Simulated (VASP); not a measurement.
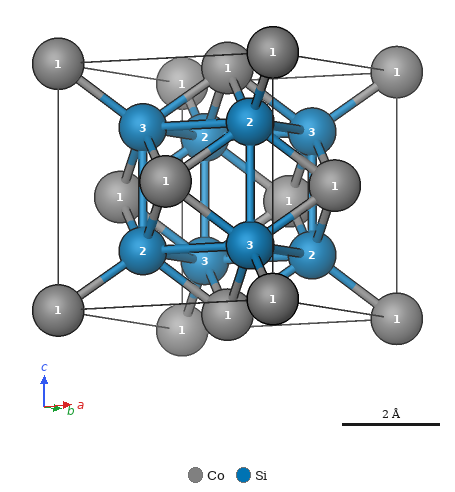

*The structure (ball-and-stick view of the cell 4 times as large as that of the calculation, set on its symmetry axes, seen at an oblique angle; atoms are numbered from 1 in the order of the input).*

# Single-point calculation of CoSi$_{2}$

CoSi$_{2}$ (Fm-3m, 3 atoms in the cell), computed with Kohn-Sham DFT of a periodic cell, PBE, VASP PAW PBE potentials, recommended, no spin polarisation (VASP 6.6.1).

The structure derives from an entry of the Crystallography Open Database. It belongs to a series of runs on one base structure; here: volume × 0.88.

### INCAR
```
SYSTEM = CoSi2
ALGO     = Normal         ! electronic algorithm
EDIFF    = 1E-6           ! SCF threshold, eV
ENCUT    = 520            ! plane-wave cutoff, eV
GGA      = PE             ! functional
ISIF     = 2              ! what is computed and relaxed
ISMEAR   = 0              ! smearing method
LASPH    = .TRUE.         ! aspherical terms in the spheres
LCHARG   = .FALSE.        ! write CHGCAR
LREAL    = .FALSE.        ! projectors in reciprocal space
LWAVE    = .FALSE.        ! write WAVECAR
NBANDS   = 16             ! bands
NELM     = 60             ! most SCF steps
PREC     = Accurate       ! precision mode
SIGMA    = 0.1            ! smearing width, eV
```

### KPOINTS
```
k-points
0
G
  14 14 14
  0 0 0
```

### POSCAR
```
CoSi2
1.0
    0.0000000000      2.5681261142      2.5681261142
    2.5681261142      0.0000000000      2.5681261142
    2.5681261142      2.5681261142      0.0000000000
Co Si
1 2
Direct
    0.0000000000      0.0000000000      0.0000000000
    0.2500000000      0.2500000000      0.2500000000
    0.7500000000      0.7500000000      0.7500000000
```

Run on 1 thread of Intel Xeon @ 2.90GHz (Ice Lake), 128 GiB of memory available, shared host.

Launched with:
```bash
cat potpaw_PBE.64/Co/POTCAR potpaw_PBE.64/Si/POTCAR > POTCAR
mpirun -np 1 vasp_std > vasp.out
```

### OSZICAR
```
N       E                     dE             d eps       ncg     rms          rms(c)
DAV:   1     0.634223437133E+02    0.63422E+02   -0.69182E+03  3336   0.104E+03
DAV:   2    -0.170875299545E+02   -0.80510E+02   -0.71998E+02  3736   0.210E+02
DAV:   3    -0.202398083682E+02   -0.31523E+01   -0.30974E+01  4336   0.455E+01
DAV:   4    -0.202926876508E+02   -0.52879E-01   -0.52856E-01  3880   0.569E+00
DAV:   5    -0.202943344012E+02   -0.16468E-02   -0.16467E-02  4408   0.104E+00    0.161E+01
DAV:   6    -0.225836860197E+02   -0.22894E+01   -0.20013E+01  3664   0.956E+01    0.144E+01
DAV:   7    -0.189820204987E+02    0.36017E+01   -0.93139E+00  4256   0.759E+01    0.441E+00
DAV:   8    -0.189325613404E+02    0.49459E-01   -0.48685E-01  3600   0.429E+00    0.162E+00
DAV:   9    -0.189104917766E+02    0.22070E-01   -0.65809E-02  4208   0.511E+00    0.483E-01
DAV:  10    -0.189111653556E+02   -0.67358E-03   -0.78378E-03  4568   0.148E+00    0.239E-01
DAV:  11    -0.189106802170E+02    0.48514E-03   -0.14876E-03  4248   0.804E-01    0.288E-02
DAV:  12    -0.189106997063E+02   -0.19489E-04   -0.87427E-05  3728   0.683E-02    0.124E-02
DAV:  13    -0.189106985525E+02    0.11538E-05   -0.52703E-06  4408   0.367E-02    0.465E-03
DAV:  14    -0.189106989453E+02   -0.39282E-06   -0.33792E-07  2112   0.608E-03
   1 F= -.18910699E+02 E0= -.18908284E+02  d E =-.482918E-02
```

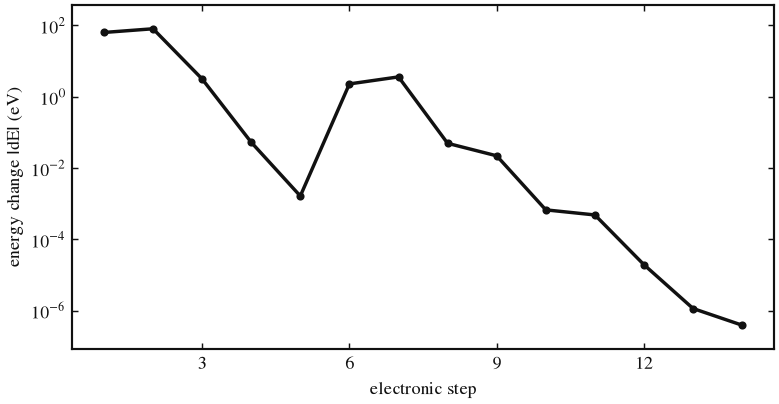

*Convergence of the self-consistent field: energy change |dE| against the electronic step.*

It takes 14 electronic steps. The density is held fixed in the first few steps, and dE rises again when its update begins.

### Parts of OUTCAR
```
SYSTEM = CoSi2
   EDIFF = 1E-6
   ENCUT = 520
   GGA = PE
   ISIF = 2
   ISMEAR = 0
   LASPH = .TRUE.
   LREAL = .FALSE.
   NELM = 60
   PREC = Accurate

 ion  position               nearest neighbor table
   1  0.000  0.000  0.000-   3 2.22   3 2.22   3 2.22   2 2.22   3 2.22   2 2.22   2 2.22   2 2.22

   2  0.250  0.250  0.250-   1 2.22   1 2.22   1 2.22   1 2.22   3 2.57   3 2.57   3 2.57   3 2.57
                             3 2.57   3 2.57
   3  0.750  0.750  0.750-   1 2.22   1 2.22   1 2.22   1 2.22   2 2.57   2 2.57   2 2.57   2 2.57
                             2 2.57   2 2.57

  LATTYP: Found a face centered cubic cell.
 ALAT       =     5.1362522284

  Lattice vectors:

 A1 = (   0.0000000000,   2.5681261142,   2.5681261142)
 A2 = (   2.5681261142,   0.0000000000,   2.5681261142)
 A3 = (   2.5681261142,   2.5681261142,   0.0000000000)

Analysis of symmetry for initial positions (statically):
=====================================================================
 Subroutine PRICEL returns:
 Original cell was already a primitive cell.

 Routine SETGRP: Setting up the symmetry group for a
 face centered cubic supercell.

 Subroutine GETGRP returns: Found 48 space group operations
 (whereof 48 operations were pure point group operations)
 out of a pool of 48 trial point group operations.

The static configuration has the point symmetry O_h .

Analysis of symmetry for dynamics (positions and initial velocities):
=====================================================================
 Subroutine PRICEL returns:
 Original cell was already a primitive cell.

 Routine SETGRP: Setting up the symmetry group for a
 face centered cubic supercell.

 Subroutine GETGRP returns: Found 48 space group operations
 (whereof 48 operations were pure point group operations)
 out of a pool of 48 trial point group operations.

The dynamic configuration has the point symmetry O_h .

 Subroutine INISYM returns: Found 48 space group operations
 (whereof 48 operations are pure point group operations),
 and found     1 'primitive' translations

----------------------------------------------------------------------------------------

                                     Primitive cell

  volume of cell :      33.8750

  direct lattice vectors                    reciprocal lattice vectors
     0.000000000  2.568126114  2.568126114    -0.194694488  0.194694488  0.194694488
     2.568126114  0.000000000  2.568126114     0.194694488 -0.194694488  0.194694488
     2.568126114  2.568126114  0.000000000     0.194694488  0.194694488 -0.194694488

  length of vectors
     3.631878781  3.631878781  3.631878781     0.337220746  0.337220746  0.337220746

  position of ions in fractional coordinates (direct lattice)
     0.000000000  0.000000000  0.000000000
     0.250000000  0.250000000  0.250000000
     0.750000000  0.750000000  0.750000000

  ion indices of the primitive-cell ions
   primitive index   ion index
                 1           1
                 2           2
                 3           3

----------------------------------------------------------------------------------------

 KPOINTS: k-points

Automatic generation of k-mesh.
 Grid dimensions read from file:
 generate k-points for:   14   14   14

 Generating k-lattice:

  Cartesian coordinates                     Fractional coordinates (reciprocal lattice)
    -0.013906749  0.013906749  0.013906749     0.071428571  0.000000000  0.000000000
     0.013906749 -0.013906749  0.013906749     0.000000000  0.071428571  0.000000000
     0.013906749  0.013906749 -0.013906749     0.000000000  0.000000000  0.071428571

  Length of vectors
     0.024087196  0.024087196  0.024087196

  Shift w.r.t. Gamma in fractional coordinates (k-lattice)
     0.000000000  0.000000000  0.000000000

 Subroutine IBZKPT returns following result:
 ===========================================

 Found    104 irreducible k-points:

 Following reciprocal coordinates:
            Coordinates               Weight
  0.000000  0.000000  0.000000      1.000000
  0.071429  0.000000  0.000000      8.000000
  0.142857  0.000000  0.000000      8.000000
  0.214286  0.000000  0.000000      8.000000
  0.285714  0.000000  0.000000      8.000000
  0.357143  0.000000  0.000000      8.000000
  0.428571  0.000000  0.000000      8.000000
  0.500000  0.000000  0.000000      4.000000
  0.071429  0.071429  0.000000      6.000000
  0.142857  0.071429  0.000000     24.000000
  0.214286  0.071429  0.000000     24.000000
  0.285714  0.071429  0.000000     24.000000
  0.357143  0.071429  0.000000     24.000000
  0.428571  0.071429  0.000000     24.000000
  0.500000  0.071429  0.000000     24.000000
 -0.428571  0.071429  0.000000     24.000000
 -0.357143  0.071429  0.000000     24.000000
 -0.285714  0.071429  0.000000     24.000000
 -0.214286  0.071429  0.000000     24.000000
 -0.142857  0.071429  0.000000     24.000000
 -0.071429  0.071429  0.000000     12.000000
  0.142857  0.142857  0.000000      6.000000
  0.214286  0.142857  0.000000     24.000000
  0.285714  0.142857  0.000000     24.000000
 [... further k-points ...]
   k-points           NKPTS =    104   k-points in BZ     NKDIM =    104   number of bands    NBANDS=     16
   number of dos      NEDOS =    301   number of ions     NIONS =      3
   total plane-waves  NPLWV =  21952
   dimension x,y,z NGX =    28 NGY =   28 NGZ =   28
   dimension x,y,z NGXF=    56 NGYF=   56 NGZF=   56
   ions per type =               1   2
   NGX,Y,Z   is equivalent  to a cutoff of  12.82, 12.82, 12.82 a.u.
   NGXF,Y,Z  is equivalent  to a cutoff of  25.63, 25.63, 25.63 a.u.
 SYSTEM =  CoSi2
   PREC   = accura    normal or accurate (medium, high low for compatibility)
   ISTART =      0    job   : 0-new  1-cont  2-samecut
   ICHARG =      2    charge: 1-file 2-atom 10-const
   ISPIN  =      1    spin polarized calculation?
   LNONCOLLINEAR =      F non collinear calculations
   LSORBIT =      F    spin-orbit coupling
   LASPH  =      T    aspherical Exc in radial PAW
   ENCUT  =  520.0 eV  38.22 Ry    6.18 a.u.   6.75  6.75  6.75*2*pi/ulx,y,z
   NELM   =     60;   NELMIN=  2; NELMDL= -5     # of ELM steps
   EDIFF  = 0.1E-05   stopping-criterion for ELM
   LREAL  =      F    real-space projection
   EDIFFG = 0.1E-04   stopping-criterion for IOM
   NSW    =      0    number of steps for IOM
   IBRION =     -1    ionic relax: 0-MD 1-quasi-New 2-CG
   NFREE  =      0    steps in history (QN), initial steepest desc. (CG)
   ISIF   =      2    stress and relaxation
   ISYM   =      2    0-nonsym 1-usesym 2-fastsym
   POTIM  = 0.5000    time-step for ionic-motion
   TEBEG  =    0.0;   TEEND  =   0.0 temperature during run
   PSTRESS=    0.0 pullay stress
   NELECT =      17.0000    total number of electrons
   NUPDOWN=      -1.0000    fix difference up-down
   EMIN   =  10.00;   EMAX   =-10.00  energy-range for DOS
   EFERMI =   0.00;   METHOD = LEGACY
   ISMEAR =     0;   SIGMA  =   0.10  broadening in eV -4-tet -1-fermi 0-gaus
   EFERMI_NEDOS =   21; number of points for ismear=-14 and -15
   IALGO  =     38    algorithm
   IMIX   =      4    mixing-type and parameters
     AMIX     =   0.40;   BMIX     =  1.00
     AMIX_MAG =   1.60;   BMIX_MAG =  1.00
  volume/ion in A,a.u.               =      11.29        76.20
  Fermi-wavevector in a.u.,A,eV,Ry     =   1.300963  2.458463 23.027909  1.692504
  Thomas-Fermi vector in A             =   2.432127
   LORBIT       =      0    0 simple, 1 ext, 2 COOP (PROOUT), +10 PAW based schemes
   GGA     = PE    functional components
   LHFCALC =     F    Hartree Fock is set to
   AEXX    =    0.0000 exact exchange contribution
   IVDW    =     0    specifies the selected vdW correction
   LEPSILON=     F    determine dielectric tensor
   LRPA    =     F    only Hartree local field effects (RPA)
 non-spin polarized calculation
 Gauss-broadening in eV      SIGMA  =   0.10
  energy-cutoff  :      520.00
  volume of cell :       33.87
 maximum number of plane-waves:       941
   NGX = 13   NGY = 13   NGZ = 13

 number of electron      16.9999994 magnetization

 Free energy of the ion-electron system (eV)
  ---------------------------------------------------
  ext. energy  EPLUGINS =         0.00000000
  ---------------------------------------------------
  free energy    TOTEN  =       -18.91069895 eV

  energy without entropy =      -18.90586977  energy(sigma->0) =      -18.90828436

 E-fermi :  11.8986     XC(G=0): -12.3356     alpha+bet :-19.8387

 val. band max:       11.8884694238   @ k =   0.3571   0.0714   0.0000
 cond. band min:      11.9129572910   @ k =   0.4286   0.2143   0.0714
 fundamental gap:      0.0244878673
 Fermi energy:        11.8985793079

 k-point     1 :       0.0000    0.0000    0.0000
  band No.  band energies     occupation
      1      -2.2548      2.00000
      2       7.2048      2.00000
      3       7.2048      2.00000
      4       7.2048      2.00000
      5       9.5170      2.00000
      6       9.5170      2.00000
      7      13.9713      0.00000
      8      15.3433      0.00000
      9      15.3433      0.00000
     10      15.3433      0.00000
     11      15.8230      0.00000
     12      15.8230      0.00000
     13      15.8230      0.00000
     14      18.1461      0.00000
     15      18.1461      0.00000
     16      18.1461      0.00000

 k-point     2 :       0.0714    0.0000    0.0000
  band No.  band energies     occupation
      1      -2.1695      2.00000
      2       7.0378      2.00000
      3       7.2357      2.00000
      4       7.2357      2.00000
      5       9.4897      2.00000
      6       9.4897      2.00000
      7      13.7433      0.00000
      8      14.4246      0.00000
      9      14.8603      0.00000
     10      14.8603      0.00000
     11      16.3706      0.00000
     12      16.3706      0.00000
     13      17.0621      0.00000
     14      17.7562      0.00000
     15      17.7562      0.00000
     16      18.0150      0.00000

 k-point     3 :       0.1429    0.0000    0.0000
  band No.  band energies     occupation
      1      -1.9147      2.00000
      2       6.5613      2.00000
      3       7.3219      2.00000
      4       7.3219      2.00000
      5       9.4253      2.00000
      6       9.4253      2.00000
      7      12.5099      0.00000
      8      14.2168      0.00000
      9      14.2168      0.00000
     10      14.5921      0.00000
     11      16.8666      0.00000
     12      16.8666      0.00000
     13      17.4567      0.00000
     14      17.4567      0.00000
     15      17.5857      0.00000
     16      18.4969      0.00000

 k-point     4 :       0.2143    0.0000    0.0000
  band No.  band energies     occupation
      1      -1.4945      2.00000
      2       5.8272      2.00000
      3       7.4422      2.00000
      4       7.4422      2.00000
      5       9.3714      2.00000
      6       9.3714      2.00000
      7      11.3475      2.00000
      8      13.5370      0.00000
      9      13.5370      0.00000
     10      14.9361      0.00000
     11      16.4311      0.00000
     12      16.4311      0.00000
     13      17.2817      0.00000
     14      18.3573      0.00000
     15      18.3573      0.00000
     16      19.6647      0.00000

 k-point     5 :       0.2857    0.0000    0.0000
  band No.  band energies     occupation
      1      -0.9160      2.00000
      2       4.8974      2.00000
      3       7.5615      2.00000
      4       7.5615      2.00000
      5       9.3899      2.00000
      6       9.3899      2.00000
      7      10.4556      2.00000
      8      12.8329      0.00000
      9      12.8329      0.00000
     10      15.1301      0.00000
     11      16.0675      0.00000
     12      16.0675      0.00000
     13      17.1496      0.00000
     14      19.4990      0.00000
     15      19.4990      0.00000
     16      20.7891      0.00000

 [... the levels of 18 k-points are left out ...]

 k-point    24 :       0.2857    0.1429    0.0000
  band No.  band energies     occupation
      1      -1.0217      2.00000
      2       5.5775      2.00000
      3       7.3816      2.00000
      4       7.4452      2.00000
      5       8.6292      2.00000
      6       9.7429      2.00000
      7      10.8420      2.00000
      8      11.9630      0.36248
      9      12.8000      0.00000
     10      14.4438      0.00000
     11      16.2293      0.00000
     12      17.5485      0.00000
     13      17.7233      0.00000
     14      18.6613      0.00000
     15      20.7478      0.00000
     16      21.2269      0.00000

 [... further k-points ...]

------------------------ aborting loop because EDIFF is reached ----------------------------------------

  FORCE on cell =-STRESS in cart. coord.  units (eV):
  Direction    XX          YY          ZZ          XY          YZ          ZX
  --------------------------------------------------------------------------------------
  -------------------------------------------------------------------------------------
  Total        6.3985801      6.3985801      6.3985801     -0.0000000     -0.0000000      0.0000000
  in kB      302.6322171    302.6322171    302.6322171     -0.0000000     -0.0000000      0.0000000
  external PRESSURE =     302.6322171 kB  Pullay stress =       0.0000000 kB

 VOLUME and BASIS-vectors are now :
 -----------------------------------------------------------------------------
  energy-cutoff  :      520.00
  volume of cell :       33.87
      direct lattice vectors                 reciprocal lattice vectors
     0.000000000  2.568126114  2.568126114    -0.194694488  0.194694488  0.194694488
     2.568126114  0.000000000  2.568126114     0.194694488 -0.194694488  0.194694488
     2.568126114  2.568126114  0.000000000     0.194694488  0.194694488 -0.194694488

 POSITION                                       TOTAL-FORCE (eV/Angst)
 -----------------------------------------------------------------------------------
      0.00000      0.00000      0.00000        -0.000000      0.000000     -0.000000
      1.28406      1.28406      1.28406         0.000000      0.000000      0.000000
      3.85219      3.85219      3.85219        -0.000000     -0.000000     -0.000000
 -----------------------------------------------------------------------------------
    total drift:                               -0.000000     -0.000000      0.000000

  FREE ENERGIE OF THE ION-ELECTRON SYSTEM (eV)
  ---------------------------------------------------
  free  energy   TOTEN  =       -18.9106989453 eV

  energy  without entropy=      -18.9058697688  energy(sigma->0) =      -18.90828436
```

### CONTCAR
```
CoSi2
   1.00000000000000
     0.0000000000000000    2.5681261142000000    2.5681261142000000
     2.5681261142000000    0.0000000000000000    2.5681261142000000
     2.5681261142000000    2.5681261142000000    0.0000000000000000
  Co              Si
     1     2
Direct
     0.0000000000000000    0.0000000000000000    0.0000000000000000
     0.2500000000000000    0.2500000000000000    0.2500000000000000
     0.7500000000000000    0.7500000000000000    0.7500000000000000

  0.00000000E+00  0.00000000E+00  0.00000000E+00
  0.00000000E+00  0.00000000E+00  0.00000000E+00
  0.00000000E+00  0.00000000E+00  0.00000000E+00
```

### Summary

- outcome: converged
- space group (tolerance 0.01 Å): Fm-3m (225)
- electrons treated: 17
- free energy: −18.9107 eV
- Fermi energy: 11.899 eV
- gap on the k-point mesh: none (metallic)
- pressure: 30.26 GPa
- largest force (length of the vector): under 0.001 eV/Å
- wall time: 64 s
- peak memory: 0.19 GiB

The run has no spin polarisation, so a magnetic state may lie lower. The cell is under a pressure of 30 GPa at this level, so it is not at its equilibrium volume.
